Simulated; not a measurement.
Single-point calculation, with input and output: Mo$_{16}$S$_{31}$F (part 1 of 3)

The run: single-point calculation of Mo$_{16}$S$_{31}$F (defect cell, 48 atoms in the cell). Method and program: DFT PBE, scalar-relativistic, plane waves, PAW, spin-polarised.

The structure derives from an entry of the Crystallography Open Database.

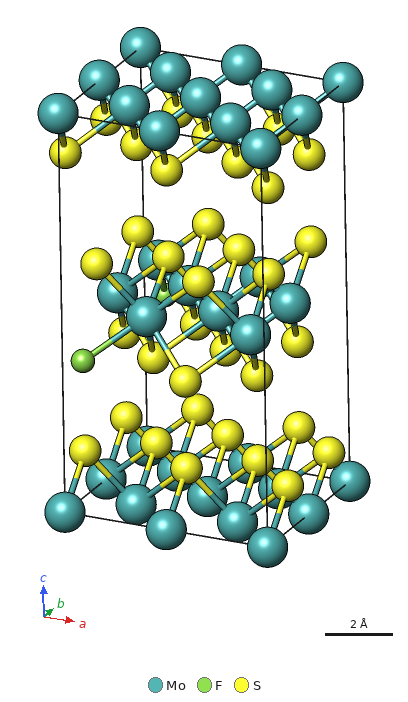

Fig. 1: The input geometry (ball-and-stick view of the cell of the calculation, seen slightly off an axis). An atom can appear more than once, as a periodic image. Near neighbours in the periodic cell (some may lie outside the picture): Mo has 6 S at 2.40 to 2.43 Å; Mo has 1 F at 2.14 to 2.38 Å and 5 S at 2.37 to 2.43 Å; F has 3 Mo at 2.14 to 2.38 Å; S has 3 Mo at 2.37 to 2.43 Å.

The input
```yaml
crystal:
  lattice:
    - [6.32, -1.0e-06, 0.0]
    - [0.0, 10.94656, 0.0]
    - [-1.58, -0.912213, 12.3]
  atoms:
    - { symbol: Mo, position: [-0.0002731409, 0.0002597372, 0.0001144361] }
    - { symbol: Mo, position: [0.4995121986, 0.0002416945, 0.000335815] }
    - { symbol: Mo, position: [0.249486369, 0.25030393, 0.0004092363] }
    - { symbol: Mo, position: [0.3678178462, 0.1261953831, 0.5018674507], spin: 0.2 }
    - { symbol: Mo, position: [0.749745797, 0.2502365885, 0.0003230255] }
    - { symbol: Mo, position: [0.8817332972, 0.1263790857, 0.5018193212], spin: 0.2 }
    - { symbol: Mo, position: [0.4996402453, 0.5004496236, 0.0005794715] }
    - { symbol: Mo, position: [0.623517376, 0.3730904346, 0.4973603291] }
    - { symbol: Mo, position: [-0.0003138986, 0.5003954438, 0.0006967038] }
    - { symbol: Mo, position: [0.1241606285, 0.3739579268, 0.499407442] }
    - { symbol: Mo, position: [0.7498069187, 0.7505959035, 0.0007217335] }
    - { symbol: Mo, position: [0.874561701, 0.6246454136, 0.497602688] }
    - { symbol: Mo, position: [0.2496257927, 0.750640281, 0.0007328227] }
    - { symbol: Mo, position: [0.3725999701, 0.6246086245, 0.4976169219] }
    - { symbol: Mo, position: [0.1233467787, 0.8760434516, 0.4980076925], spin: 0.2 }
    - { symbol: Mo, position: [0.6241395338, 0.8773850403, 0.4996019068] }
    - { symbol: F, position: [0.0949624775, 0.0155307413, 0.3854007473], spin: 0.2 }
    - { symbol: S, position: [0.5927282572, 0.0347163134, 0.3745144502] }
    - { symbol: S, position: [0.3365462834, 0.2770040848, 0.3710146077] }
    - { symbol: S, position: [0.4674248768, 0.1564100676, 0.8731015518] }
    - { symbol: S, position: [0.8470159602, 0.2772900982, 0.3710908558] }
    - { symbol: S, position: [0.967855157, 0.1564197346, 0.872890433] }
    - { symbol: S, position: [0.5917477942, 0.5299554534, 0.370939183] }
    - { symbol: S, position: [0.7178152724, 0.4065872949, 0.8733397021] }
    - { symbol: S, position: [0.0916814234, 0.5292329329, 0.3705712059] }
    - { symbol: S, position: [0.2176022444, 0.4065573725, 0.8732840059] }
    - { symbol: S, position: [0.8416834448, 0.7835787749, 0.3718891324] }
    - { symbol: S, position: [0.9676668394, 0.6565385425, 0.8734004076] }
    - { symbol: S, position: [0.3420534533, 0.7835549118, 0.37194249] }
    - { symbol: S, position: [0.4677447526, 0.6566334968, 0.8734244205] }
    - { symbol: S, position: [0.2177296633, 0.9063604718, 0.8729691101] }
    - { symbol: S, position: [0.7175842573, 0.9063145869, 0.8729078441] }
    - { symbol: S, position: [0.1561254537, 0.0517781394, 0.6279099721] }
    - { symbol: S, position: [0.6559437564, 0.0581514275, 0.6259543416] }
    - { symbol: S, position: [0.408443411, 0.3020315422, 0.6263835753] }
    - { symbol: S, position: [0.5316837, 0.1775971368, 0.1276660516] }
    - { symbol: S, position: [0.9034905037, 0.3021641159, 0.6264151561] }
    - { symbol: S, position: [0.0316312047, 0.1773260686, 0.1276395604] }
    - { symbol: S, position: [0.6555007308, 0.5511943034, 0.6243802899] }
    - { symbol: S, position: [0.7815945696, 0.4274256365, 0.1278492955] }
    - { symbol: S, position: [0.1557870479, 0.5527125699, 0.6258248759] }
    - { symbol: S, position: [0.2817398175, 0.4275113252, 0.1278851339] }
    - { symbol: S, position: [0.9087700155, 0.8022125797, 0.6253251198] }
    - { symbol: S, position: [0.0317167423, 0.6778494098, 0.1281377167] }
    - { symbol: S, position: [0.4023551465, 0.8021997958, 0.6251705578] }
    - { symbol: S, position: [0.531713686, 0.6778370572, 0.1279935712] }
    - { symbol: S, position: [0.281391405, 0.9282086356, 0.127974809] }
    - { symbol: S, position: [0.7819803632, 0.928149601, 0.1278659748] }
magnetization:
  spin_polarized: true
basis:
  ecutwfc: 420
  fft_grid_basis: typed
kpoints:
  mp_grid: { grid: [2, 1, 1] }
hamiltonian:
  xc: pbe
  pseudopotentials: { kind: paw }
scf:
  occupations: { method: gaussian, width: 0.05 }
output:
  forces: true
  stress: false
  eigenvalues: true
  bader: true
  write_density: true
  volumetric_format: npy
  populations: true
```

Command:
```bash
dft run input.yaml --threads 4 --pin off --max-ram 10240MiB --backend cpu --events-out ev --progress --plain --runs-dir out
```

What the program printed
```
Engine: dft, x86_64-unknown-linux-gnu
Pseudopotentials: kind: paw
Pseudopotential: Mo, paw, valence charge 14, recommended cutoff 420 eV (normal), Mo.paw
Pseudopotential: F, paw, valence charge 7, recommended cutoff 420 eV (normal), F.paw
Pseudopotential: S, paw, valence charge 6, recommended cutoff 420 eV (normal), S.paw
Functional definition: PBE
  parameter kappa = 0.804
  parameter beta = 0.06672455060314922
  exchange = pbe_x(kappa = kappa, mu = beta*pi^2/3)
  correlation = pbe_c(beta = beta)
Crystal: 48 atoms, lattice volume = 850.942 Å³
Basis set: ecut = 420 eV, 16681 PW (Γ), exchange–correlation on 90×150×180 points (8 copies of the dense FFT grid, shifted against one another)
Bands: 257, of which v1, the nominal top of the filled ones, is band 209 counted from 1 (208 counted from 0)
Symmetry: 1 space group operations
Space group: P1 (ITA 1), of the structure as read, at distance tolerance 9.5e-5 Å
Magnetic group: BNS 1.1 (UNI 1), of the structure as read, at distance tolerance 9.5e-5 Å
k-points: 2
Non-local potential: Mo, projectors of the file, l = 0: 3, l = 1: 2, l = 2: 2, l = 3: 1
Non-local potential: F, projectors of the file, l = 0: 2, l = 1: 2, l = 2: 1
Non-local potential: S, projectors of the file, l = 0: 2, l = 1: 2, l = 2: 2
PAW form: soft (Blöchl's): semilocal exchange-correlation on the pseudo side does not see the compensation charge
PAW one-centre angular grid: Mo, 590 points (default); XC on 64 Gauss nodes
PAW one-centre angular grid: F, 110 points (default); XC on 64 Gauss nodes
PAW one-centre angular grid: S, 110 points (default); XC on 64 Gauss nodes
Starting moments: Σ|m| = 0.8 μB on 4 of 48 sites
Initial wavefunctions: pseudopotential atomic-orbital guess
Functional: x = pbe(κ = 0.804, μ = 0.2195149727645171), c = pbe(β = 0.06672455060314922)
SCF iter   1: F=—  HF=-108107.425781 eV  |F-HF|=—  |Δ(HF+E_count)|=         —  Δρ=7.21e-2 (↑7.21e-2 ↓6.86e-2)  dr2=3.22e2  dr2_m=4.75e-2  M=0.020 μB ∫|m|=0.240 μB  β_m=0.30  ethr=3.10e-3  ⟨swp⟩=6.0  Hψ=3979  notcnv=0
Mixer restart at iter 1: flushing history
preconditioner: auto → Kerker (q_TF=auto, 2.423 Å⁻¹)  [metal: Δε(μ)=0.005 eV  Ē_g=8.479 eV  σ=0.050 eV  W_gap=0.06  n_scr=212 (ndim 8)  ℏωp=21.6 eV  f_vac=0.003  D(μ)=22.51/eV (n_scr^D=150)]
spin=Collinear: Kerker preconditioning applied to the charge; magnetization (m = ρ↑ − ρ↓) channel mixes plain (no charge-response kernel on spin).
SCF iter   2: F=—  HF=-108115.284948 eV  |F-HF|=—  |Δ(HF+E_count)|=    7.86e0  Δρ=2.81e-2 (↑2.81e-2 ↓2.70e-2)  dr2=8.87e1  dr2_m=4.87e-2  M=0.013 μB ∫|m|=0.192 μB  β_m=0.35  ethr=3.10e-3  ⟨swp⟩=4.0  Hψ=2704  notcnv=0  defer=154
preconditioner: auto → Resta (q_TF=auto, 2.423 Å⁻¹)  ε∞=8.3  [insulator: Δε(μ)=0.421 eV  Ē_g=8.004 eV  σ=0.050 eV  W_gap=0.53  n_scr=212 (ndim 8)  ℏωp=21.6 eV  f_vac=0.002  D(μ)=27.99/eV (n_scr^D=212)  ε∞_Penn≈8.3]
spin=Collinear: Resta preconditioning applied to the charge; magnetization (m = ρ↑ − ρ↓) channel mixes plain (no charge-response kernel on spin).
SCF iter   3: F=—  HF=-108107.829026 eV  |F-HF|=—  |Δ(HF+E_count)|=    7.46e0  Δρ=1.32e-2 (↑1.32e-2 ↓1.31e-2)  dr2=2.05e1  dr2_m=1.78e-2  M=0.011 μB ∫|m|=0.126 μB  β_m=0.44  ethr=3.10e-3  ⟨swp⟩=4.2  Hψ=2152  notcnv=0  defer=139
SCF iter   4: F=—  HF=-108106.361606 eV  |F-HF|=—  |Δ(HF+E_count)|=    1.47e0  Δρ=8.71e-3 (↑8.44e-3 ↓8.71e-3)  dr2=3.36e0  dr2_m=1.33e-3  M=0.000 μB ∫|m|=0.109 μB  β_m=0.51  ethr=3.10e-3  ⟨swp⟩=5.2  Hψ=2246  notcnv=0  defer=147
SCF iter   5: F=—  HF=-108107.346547 eV  |F-HF|=—  |Δ(HF+E_count)|=   9.85e-1  Δρ=4.37e-3 (↑4.23e-3 ↓4.37e-3)  dr2=1.09e0  dr2_m=3.99e-4  M=0.000 μB ∫|m|=0.040 μB  β_m=0.63  ethr=8.06e-4  ⟨swp⟩=4.0  Hψ=1758  notcnv=0  defer=163
SCF iter   6: F=—  HF=-108107.728275 eV  |F-HF|=—  |Δ(HF+E_count)|=   3.82e-1  Δρ=2.22e-3 (↑2.22e-3 ↓2.21e-3)  dr2=4.88e-1  dr2_m=5.38e-5  M=0.000 μB ∫|m|=0.019 μB  β_m=0.59  ethr=2.62e-4  ⟨swp⟩=4.0  Hψ=1723  notcnv=0  defer=164
SCF iter   7: F=—  HF=-108107.711076 eV  |F-HF|=—  |Δ(HF+E_count)|=   1.72e-2  Δρ=9.94e-4 (↑9.67e-4 ↓9.94e-4)  dr2=6.85e-2  dr2_m=1.31e-5  M=0.000 μB ∫|m|=0.013 μB  β_m=0.65  ethr=1.17e-4  ⟨swp⟩=2.0  Hψ=1241  notcnv=0  defer=164
SCF iter   8: F=—  HF=-108107.718443 eV  |F-HF|=—  |Δ(HF+E_count)|=   7.37e-3  Δρ=4.95e-4 (↑4.95e-4 ↓4.95e-4)  dr2=2.22e-2  dr2_m=2.16e-6  M=0.000 μB ∫|m|=0.004 μB  β_m=0.73  ethr=1.64e-5  ⟨swp⟩=2.0  Hψ=1616  notcnv=0  defer=164
SCF iter   9: F=—  HF=-108107.724094 eV  |F-HF|=—  |Δ(HF+E_count)|=   5.65e-3  Δρ=4.18e-4 (↑4.18e-4 ↓4.16e-4)  dr2=1.56e-2  dr2_m=2.23e-7  M=-0.000 μB ∫|m|=0.002 μB  β_m=0.63  ethr=5.31e-6  ⟨swp⟩=2.0  Hψ=1488  notcnv=0  defer=164
SCF iter  10: F=—  HF=-108107.723915 eV  |F-HF|=—  |Δ(HF+E_count)|=   1.78e-4  Δρ=1.35e-4 (↑1.35e-4 ↓1.35e-4)  dr2=1.22e-3  dr2_m=7.72e-8  M=-0.000 μB ∫|m|=0.001 μB  β_m=0.74  ethr=3.75e-6  ⟨swp⟩=2.0  Hψ=1278  notcnv=0  defer=164
SCF iter  11: F=—  HF=-108107.724482 eV  |F-HF|=—  |Δ(HF+E_count)|=   5.66e-4  Δρ=6.42e-5 (↑6.42e-5 ↓6.40e-5)  dr2=3.17e-4  dr2_m=1.95e-8  M=-0.000 μB ∫|m|=0.000 μB  β_m=0.76  ethr=2.92e-7  ⟨swp⟩=2.5  Hψ=1608  notcnv=0  defer=164
SCF iter  12: F=—  HF=-108107.724534 eV  |F-HF|=—  |Δ(HF+E_count)|=   5.28e-5  Δρ=4.70e-5 (↑4.69e-5 ↓4.70e-5)  dr2=1.84e-4  dr2_m=6.65e-9  M=0.000 μB ∫|m|=0.000 μB  β_m=0.67  ethr=7.59e-8  ⟨swp⟩=2.0  Hψ=1606  notcnv=0  defer=164
SCF iter  13: F=—  HF=-108107.724529 eV  |F-HF|=—  |Δ(HF+E_count)|=   5.93e-6  Δρ=1.89e-5 (↑1.89e-5 ↓1.89e-5)  dr2=3.13e-5  dr2_m=1.96e-9  M=0.000 μB ∫|m|=0.000 μB  β_m=0.65  ethr=4.41e-8  ⟨swp⟩=2.0  Hψ=1310  notcnv=0  defer=164
SCF iter  14: F=—  HF=-108107.724519 eV  |F-HF|=—  |Δ(HF+E_count)|=   9.79e-6  Δρ=9.87e-6 (↑9.87e-6 ↓9.73e-6)  dr2=7.36e-6  dr2_m=6.83e-10  M=0.000 μB ∫|m|=0.000 μB  β_m=0.68  ethr=7.52e-9  ⟨swp⟩=2.0  Hψ=1476  notcnv=0  defer=164
SCF iter  15: F=—  HF=-108107.724520 eV  |F-HF|=—  |Δ(HF+E_count)|=   1.53e-6  Δρ=5.48e-6 (↑5.47e-6 ↓5.48e-6)  dr2=2.53e-6  dr2_m=1.23e-10  M=0.000 μB ∫|m|=0.000 μB  β_m=0.66  ethr=1.77e-9  ⟨swp⟩=2.0  Hψ=1478  notcnv=0  defer=164
SCF iter  16: F=—  HF=-108107.724521 eV  |F-HF|=—  |Δ(HF+E_count)|=   4.47e-7  Δρ=2.55e-6 (↑2.53e-6 ↓2.55e-6)  dr2=3.88e-7  dr2_m=1.80e-11  M=0.000 μB ∫|m|=0.000 μB  β_m=0.67  ethr=6.06e-10  ⟨swp⟩=2.0  Hψ=1606  notcnv=0  defer=164
SCF iter  17: F=—  HF=-108107.724521 eV  |F-HF|=—  |Δ(HF+E_count)|=   1.00e-7  Δρ=1.45e-6 (↑1.45e-6 ↓1.45e-6)  dr2=1.57e-7  dr2_m=4.83e-12  M=0.000 μB ∫|m|=0.000 μB  β_m=0.69  ethr=9.31e-11  ⟨swp⟩=2.0  Hψ=1478  notcnv=0  defer=164
SCF iter  18: F=-108107.724521 eV  HF=-108107.724521 eV  |F-HF|=3.46e-8  |Δ(HF+E_count)|=   4.54e-8  Δρ=8.71e-7 (↑8.70e-7 ↓8.71e-7)  dr2=6.27e-8  dr2_m=6.83e-13  M=0.000 μB ∫|m|=0.000 μB  ethr=2.40e-11  ⟨swp⟩=10.0  Hψ=5205  notcnv=0
SCF 1 converged in 18 iterations: F = -108107.724521 eV  dr2 = 6.27e-8
  greatest PAW one-centre occupation: 0.998 electrons in one spin orbital (limit 2), on the Mo atom at site 9 (counted from 0), in its partial waves of l = 0
```

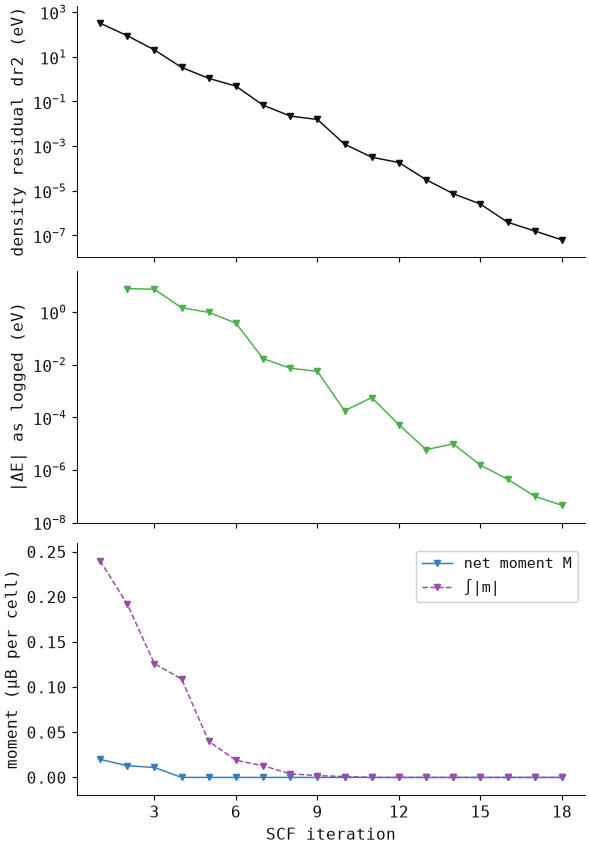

Fig. 2: Convergence of the self-consistent field: density residual dr2, size of the energy change and magnetic moment against the SCF iteration. The residual falls at every step. The net moment stays at 0.0 μB per cell, and ∫|m| falls to zero.

```
WARN: the starting moments were not kept: the SCF closed with an absolute magnetisation of 3.1e-6 μB, where they sum to 0.8 μB in size (4 sites). That is at most 0.1 of that sum. Measured as dr2_m measures the in/out step, that magnetisation stands 1.5e-13 eV from none, at or under the dr2_threshold of 1.0e-7 eV: it is no larger than a step whose dr2_m would equal this threshold. The system may hold no moment; this SCF shows only that its start led to no more than that. To try another start: raise the starting moments (crystal.atoms[].spin, magnetization.per_species, magnetization.initial_magnetization, or on a non-collinear deck that types none of these the spinor_matrix: blocks that start its atoms; where the total moment is fixed, keep their sum and leave initial_magnetization as it is; typed ones take the place of any that the run laid by itself, positive ones on a crystal's lanthanoids without a Hubbard term where scf.initial_density.shell_occupations: [] is typed) or, if the notice of its spin-set hold's release reads "site moments contracting" or "site moments show no strong build", lengthen the hold (scf.mixing.spin_hold: { on: { confirm: 4 } }). Each may lead to a state that holds a moment. A second SCF, from the converged charge density, with the starting moments and any scf.initial_density.shell_occupations laid on it anew, would have followed, and was not run: the deck does not ask for one (magnetization.retry_lost_moments is false, the default). To let it run, set magnetization.retry_lost_moments: true and run the deck again, where that key's refused combinations let it; where memory then withholds it, that run's warning says so.
SCF converged after 18 iterations
Magnetization: 0.0000 μB (208.5000 up, 208.5000 down)
Absolute magnetization: 0.0000 μB (∫|ρ↑−ρ↓|, with the PAW one-centre terms)
Spin contamination: 0.0000 ħ² per cell (⟨S²⟩ above its minimum at these occupations)
```

The run behind this (48 atoms in its input) took 1.7 min on 4 threads of AMD EPYC 9R45 (Zen 5), with a peak memory of 3.6 GiB. The host was shared, so the time is rough. The program was a development build.
